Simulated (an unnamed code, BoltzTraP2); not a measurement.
## Band extrema and thermoelectric coefficients of NaGdS2

Aim: where do the bands of NaGdS2 have their extrema, how heavy are electrons and holes, and what Seebeck coefficient follows?

Program: the unnamed code. Level of theory: DFT PBEsol+U, scalar-relativistic, plane waves, PAW. Results are calculated unless marked as measured.

**1. Set-up**

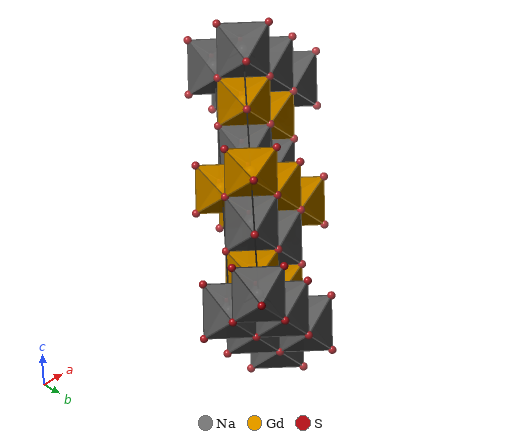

The starting structure, seen from a free direction (sodium grey, gadolinium orange, sulfur red). 1×2×1 cells are drawn. This picture shows the conventional cell, with its axes. Some periodic images of atoms are drawn too.

**2. A first look on a coarse mesh**

A coarse mesh with broad smearing shows cheaply whether there is a gap and how far the cell is from rest, and whether the moments survive. The later settings follow from it.

The input, input.yaml:

```yaml
crystal:
  lattice:
    - [2.0069, 1.158684, 6.626]
    - [-2.0069, 1.158684, 6.626]
    - [0.0, -2.317369, 6.626]
  atoms:
    - { symbol: Na, position: [1.0, 0.0, 0.0] }
    - { symbol: Gd, position: [0.5, 0.5, 0.5], spin: 7.0 }
    - { symbol: S, position: [0.24332, 0.24332, 0.24332] }
    - { symbol: S, position: [0.75668, 0.75668, 0.75668] }
kpoints:
  mp_grid: { grid: [6, 6, 6] }
hamiltonian:
  xc: pbesol
  hubbard: { sites: [{ species: Gd, l: f, u_eff: 6.0 }] }
scf:
  occupations: { method: gaussian, width: 0.05 }
output:
  forces: true
  stress: true
  eigenvalues: true
  populations: true
magnetization:
  spin_polarized: true
```

On the command line:

```sh
$ dft run input.yaml --threads 2 --pin off --max-ram 5120MiB --backend cpu --events-out ev --progress --plain --runs-dir out
```

Numbers of over 12 decimals in the logs are rounded to 6 here.

What it wrote:

```text
basis.fft_grid_basis auto: the FFT boxes are laid along the combinations [[1, 0, -1], [0, 1, -1], [0, 0, 1]] of the cell's own vectors, 4.014, 4.014 and 7.020 Å long. The dense box has 27×27×48 points. Along the cell's own vectors, as sized, it would have 48×48×48, 3.16 times as many. Of the 12 symmetry operations that the crystal satisfies within crystal.symmetry.tolerance (time reversal apart; of a slab, those that [...]
Na: projections on atomic orbitals take those of the free atom [He] 2s2 2p6 3s1, of charge +0.00 (hamiltonian.pseudopotentials.projection_atoms); the dataset's partial waves leave at most 1.8e-8 of an orbital's norm unspanned inside its sphere
Gd: projections on atomic orbitals take those of the free atom [Kr 4d10] 4f7 5s2 5p6 5d1 6s2, of charge +0.00 (hamiltonian.pseudopotentials.projection_atoms); the dataset's partial waves leave at most 2.5e-4 of an orbital's norm unspanned inside its sphere
S: projections on atomic orbitals take those of the free atom [Ne] 3s2 3p4, of charge +0.00 (hamiltonian.pseudopotentials.projection_atoms); the dataset's partial waves leave at most 1.6e-7 of an orbital's norm unspanned inside its sphere
Engine: dft, x86_64-unknown-linux-gnu
Pseudopotentials: kind: paw
Pseudopotential: Na, paw, valence charge 9, recommended cutoff 420 eV (normal), Na.paw
Pseudopotential: Gd, paw, valence charge 18, recommended cutoff 420 eV (normal), Gd.paw
Pseudopotential: S, paw, valence charge 6, recommended cutoff 420 eV (normal), S.paw
Functional definition: PBEsol
  exchange = pbesol_x
  correlation = pbesol_c
Crystal: 4 atoms, lattice volume = 92.447 Å³
Basis set: ecut = 420 eV, 1799 PW (Γ), FFT grids on a1−a3, a2−a3, a3, exchange–correlation on 54×54×96 points (8 copies of the dense FFT grid, shifted against one another)
Bands: 28, of which v1, the nominal top of the filled ones, is band 20 counted from 1 (19 counted from 0)
Symmetry: 12 space group operations
Space group: R-3m (ITA 166), of the structure as read, at distance tolerance 4.5e-5 Å
Magnetic group: BNS 166.97 (UNI 1327), of the structure as read, at distance tolerance 4.5e-5 Å
k-points: 32 of 216
Non-local potential: Na, projectors of the file, l = 0: 3, l = 1: 2, l = 2: 1
Non-local potential: Gd, projectors of the file, l = 0: 3, l = 1: 2, l = 2: 2, l = 3: 3
Non-local potential: S, projectors of the file, l = 0: 2, l = 1: 2, l = 2: 2
PAW form: soft (Blöchl's): semilocal exchange-correlation on the pseudo side does not see the compensation charge
PAW frozen core: Na, regenerated for the run's functional, and the local potential with it (the file was generated under x = pbe(κ = 0.804, μ = 0.219515), c = pbe(β = 0.066725))
PAW frozen core: Gd, regenerated for the run's functional, and the local potential with it (the file was generated under x = pbe(κ = 0.804, μ = 0.219515), c = pbe(β = 0.066725))
PAW frozen core: S, regenerated for the run's functional, and the local potential with it (the file was generated under x = pbe(κ = 0.804, μ = 0.219515), c = pbe(β = 0.066725))
PAW one-centre angular grid: Na, 110 points (default); XC on 64 Gauss nodes
PAW one-centre angular grid: Gd, 590 points (default); XC on 64 Gauss nodes
PAW one-centre angular grid: S, 110 points (default); XC on 64 Gauss nodes
Initial density: superposition of atomic densities (chi_scale 0.1, normalization cell, long waves kept (reshape's long-wave potential 0.01 eV rms))
Starting moments: Σ|m| = 7 μB on 1 of 4 sites
Initial wavefunctions: pseudopotential atomic-orbital guess
Functional: x = pbesol(κ = 0.804, μ = 0.123457), c = pbesol(β = 0.046)
SCF iter   1: F=—  HF=-12480.549566 eV  |F-HF|=—  |Δ(HF+E_count)|=         —  Δρ=2.66e-2 (↑2.66e-2 ↓2.44e-2)  dr2=1.75e0  dr2_m=2.99e-1  M=7.000 μB ∫|m|=7.043 μB  β_m=0.30  ethr=3.10e-3  ⟨swp⟩=6.0  Hψ=7756  notcnv=0
Mixer restart at iter 1: flushing history
preconditioner: auto → Resta (q_TF=auto, 2.363 Å⁻¹)  ε∞=5.4  [insulator: Δε(μ)=1.169 eV  Ē_g=8.821 eV  σ=0.050 eV  W_gap=1.00  n_scr=22 (ndim 8)  ℏωp=18.5 eV  f_vac=0.000  D(μ)=0.00/eV (n_scr^D=0)  ε∞_Penn≈5.4]
spin=Collinear: Resta preconditioning applied to the charge; magnetization (m = ρ↑ − ρ↓) channel mixes plain (no charge-response kernel on spin).
SCF iter   2: F=—  HF=-12480.389487 eV  |F-HF|=—  |Δ(HF+E_count)|=   1.60e-1  Δρ=2.07e-2 (↑1.71e-2 ↓2.07e-2)  dr2=5.92e-1  dr2_m=1.91e-1  M=7.000 μB ∫|m|=7.080 μB  β_m=0.60  ethr=3.10e-3  ⟨swp⟩=2.3  Hψ=2732  notcnv=0  defer=96
SCF iter   3: F=—  HF=-12480.839356 eV  |F-HF|=—  |Δ(HF+E_count)|=   4.50e-1  Δρ=6.12e-3 (↑6.12e-3 ↓5.64e-3)  dr2=2.87e-2  dr2_m=2.15e-2  M=7.000 μB ∫|m|=7.160 μB  β_m=0.66  ethr=1.52e-3  ⟨swp⟩=2.5  Hψ=3595  notcnv=0  defer=102
SCF iter   4: F=—  HF=-12480.875011 eV  |F-HF|=—  |Δ(HF+E_count)|=   3.57e-2  Δρ=2.08e-3 (↑2.08e-3 ↓7.62e-4)  dr2=5.36e-3  dr2_m=8.19e-4  M=7.000 μB ∫|m|=7.180 μB  β_m=0.63  ethr=7.36e-5  ⟨swp⟩=3.0  Hψ=4007  notcnv=0  defer=102
SCF iter   5: F=—  HF=-12480.874621 eV  |F-HF|=—  |Δ(HF+E_count)|=   3.90e-4  Δρ=6.10e-4 (↑6.10e-4 ↓5.10e-4)  dr2=1.20e-3  dr2_m=1.27e-5  M=7.000 μB ∫|m|=7.181 μB  β_m=0.82  ethr=1.37e-5  ⟨swp⟩=2.0  Hψ=3205  notcnv=0  defer=102
SCF iter   6: F=—  HF=-12480.875060 eV  |F-HF|=—  |Δ(HF+E_count)|=   4.39e-4  Δρ=1.35e-4 (↑1.19e-4 ↓1.35e-4)  dr2=8.44e-5  dr2_m=2.18e-6  M=7.000 μB ∫|m|=7.184 μB  β_m=0.91  ethr=3.09e-6  ⟨swp⟩=2.1  Hψ=2916  notcnv=0  defer=102
SCF iter   7: F=—  HF=-12480.875145 eV  |F-HF|=—  |Δ(HF+E_count)|=   8.46e-5  Δρ=5.99e-5 (↑2.71e-5 ↓5.99e-5)  dr2=9.94e-6  dr2_m=4.16e-7  M=7.000 μB ∫|m|=7.185 μB  β_m=0.95  ethr=2.16e-7  ⟨swp⟩=2.0  Hψ=2969  notcnv=0  defer=102
SCF iter   8: F=—  HF=-12480.875148 eV  |F-HF|=—  |Δ(HF+E_count)|=   3.44e-6  Δρ=1.05e-5 (↑1.03e-5 ↓1.05e-5)  dr2=3.42e-7  dr2_m=1.32e-8  M=7.000 μB ∫|m|=7.184 μB  β_m=0.98  ethr=2.55e-8  ⟨swp⟩=2.0  Hψ=2964  notcnv=0  defer=102
SCF iter   9: F=-12480.875148 eV  HF=-12480.875148 eV  |F-HF|=6.65e-8  |Δ(HF+E_count)|=   1.88e-7  Δρ=5.38e-6 (↑5.13e-6 ↓5.38e-6)  dr2=8.82e-8  dr2_m=1.76e-9  M=7.000 μB ∫|m|=7.184 μB  ethr=2.56e-10  ⟨swp⟩=9.6  Hψ=8118  notcnv=0
SCF 1 converged in 9 iterations: F = -12480.875148 eV  dr2 = 8.82e-8
  greatest PAW one-centre occupation: 0.999 electrons in one spin orbital (limit 2), on the Na atom at site 0 (counted from 0), in its partial waves of l = 0
SCF converged after 9 iterations
Magnetization: 7.0000 μB (23.0000 up, 16.0000 down)
Absolute magnetization: 7.1844 μB (∫|ρ↑−ρ↓|, with the PAW one-centre terms)
Spin contamination: 0.0110 ħ² per cell (⟨S²⟩ above its minimum at these occupations)
Per-site moments (μB) at R_I (Å): [(-0.0026261, 1.207698), (6.979315, 1.144039), (-0.036987, 1.144039), (-0.036987, 1.144039)]
Free energy (F): -12480.875148 eV
Harris-Foulkes:  -12480.875148 eV  (|F-HF|=6.65e-8)
Internal energy: -12480.875148 eV  (E = F + TS)
E sigma→0 (E₀):  -12480.875148 eV
Fermi energy:    7.393543 eV
--- Per-component energies (eV) ---
  E_band       = -300.160091
  E_kinetic    = 739.892743
  E_local      = -4006.282391  (includes V_loc(G=0)·N_el)
  E_nonlocal   = 461.527595
  E_hartree    = 1579.105842
  E_xc         = -464.710477
  E_vxc        = -479.889958  (∫ρ·V_xc dr)
  E_hubbard    = 0.120002  (on-site DFT+U / exact-exchange correction)
  E_vhub       = -20.862799  (the Hubbard potential's part of the band-sum identity)
  E_paw        = -7767.243841  (= ΣΔE_a)
  E_vpaw       = -152.758283  (= ΣTr[D̂ρ^β])
  E_aug_tail   = -0.000017  (compensation charges beyond the density's cutoff)
  E_ewald      = -3024.124366
  E_core_change = 0.839763  (= ΣΔE_core)
  E_smearing   = -0.000000  (= −TS)
  E_closure    = -0.000000  (closes the sum)
  Σ components = -12480.875148   (vs F -12480.875148, Δ=0.00e0)
--- Forces (eV/Å), atoms counted from 1 ---
  atom   1  Na     0.00000000    -0.00000000     0.00000000
  atom   2  Gd     0.00000000     0.00000000     0.00000000
  atom   3  S      0.00000000     0.00000000    -0.12122188
  atom   4  S      0.00000000    -0.00000000     0.12122188
  max |Σ_I F_I| component: 4.47e-30 eV/Å
--- Stress (GPa, compression-positive) ---
       -1.343310       0.000000       0.000000
        0.000000      -1.343310      -0.000000
        0.000000      -0.000000      -1.096668
  P = ⅓ Tr σ = -1.2611 GPa (-12.611 kbar)
--- Band table (eV; the first three rows and the last of 64) ---
  k-point 0 ↑: bands = [... 16 lower, -0.3054, 3.0489, 4.6305, 4.6305, 6.3797, 6.4722, 6.4722, 9.5187, ... 4 higher]
  k-point 1 ↑: bands = [... 16 lower, -0.3196, 3.3724, 4.3869, 4.7258, 5.3889, 6.1459, 6.3430, 9.3435, ... 4 higher]
  k-point 2 ↑: bands = [... 16 lower, -0.3249, 3.7117, 4.1074, 4.4952, 4.7818, 5.7131, 5.8365, 8.9648, ... 4 higher]
  k-point 31 ↓: bands = [... 16 lower, 10.2518, 10.2518, 10.2651, 10.6770, 10.8421, 10.8421, 10.9515, 10.9519, ... 4 higher]
Occupation matrices written to <dir>
--- Löwdin populations: 4 sites ---
  site symbol       q [e]    m [muB]
     0     Na      8.3280    -0.0030
     1     Gd     17.4191     7.0876
     2      S      6.5796    -0.0446
     3      S      6.5796    -0.0446
  spilling = 0.002399 (of n_electrons = 39.000000)
```

It took 3.1 s on 2 threads of AMD EPYC 9R45, shared host; peak memory 0.6 GiB; 5.8 s of CPU time.

Numbers from this step:

| Property | Result |
| --- | --- |
| free energy | -12480.8751 eV |
| magnetization | 7.000 μB |
| absolute magnetization | 7.184 μB |
| site moments | -0.002626, 6.979, -0.03699, -0.03699 μB |
| pressure | -1.261 GPa |
| energy per atom | -3120.2188 eV |
| volume per atom | 23.11 Å³ |
| gap by spin | 1.843, 2.485 eV |
| VBM k | 0, 0, 0 |
| CBM k | 0, -0.5, -0.5 |
| gap on the ground-state mesh | 1.843 eV |
| direct gap on the ground-state mesh | 2.640 eV |

Site moment by atom:

```csv
atom,site moment (μB)
Na1,0.00
Gd2,6.98
S3,-0.04
S4,-0.04
```

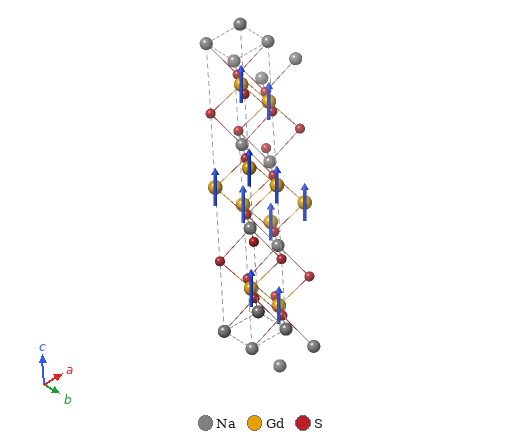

Site moment as arrows, the longest 6.98 μB. Up and down stand for the sign. Arrows give size and sign along the axis of quantisation, drawn up and down the page. Bonds to atoms that aren't drawn are left out. 1×2×1 conventional cells are drawn. Some periodic images of atoms are drawn too.

Force by atom:

```csv
atom,x (eV/Å),y (eV/Å),z (eV/Å),size
Na1,0.000,0.000,0.000,0.000
Gd2,0.000,0.000,0.000,0.000
S3,0.000,0.000,-0.121,0.121
S4,0.000,0.000,0.121,0.121
```

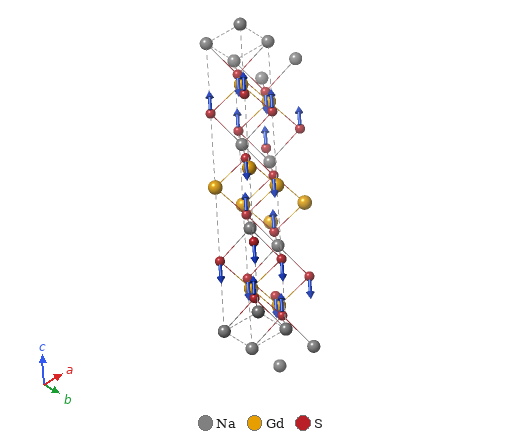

Force as arrows, the longest 0.121 eV/Å. Bonds to atoms that aren't drawn are left out. 1×2×1 conventional cells are drawn. Some periodic images of atoms are drawn too.

The cell starts stretched (-1.3 GPa), and the mesh shows a gap of 1.84 eV.

[end of part 1 of 3]

[Launcher and loader lines and one remark on files are left out of these logs.]

[Logs are printed without paths, hosts, clocks, repeated set-up lines and the standing remarks that a program may print on its own settings, such as how far it seeks lower states.]

[Hosts, paths, dates, database ids (printed as entryN), source tags and the programs' standing remarks are cut or masked in the printed files.]
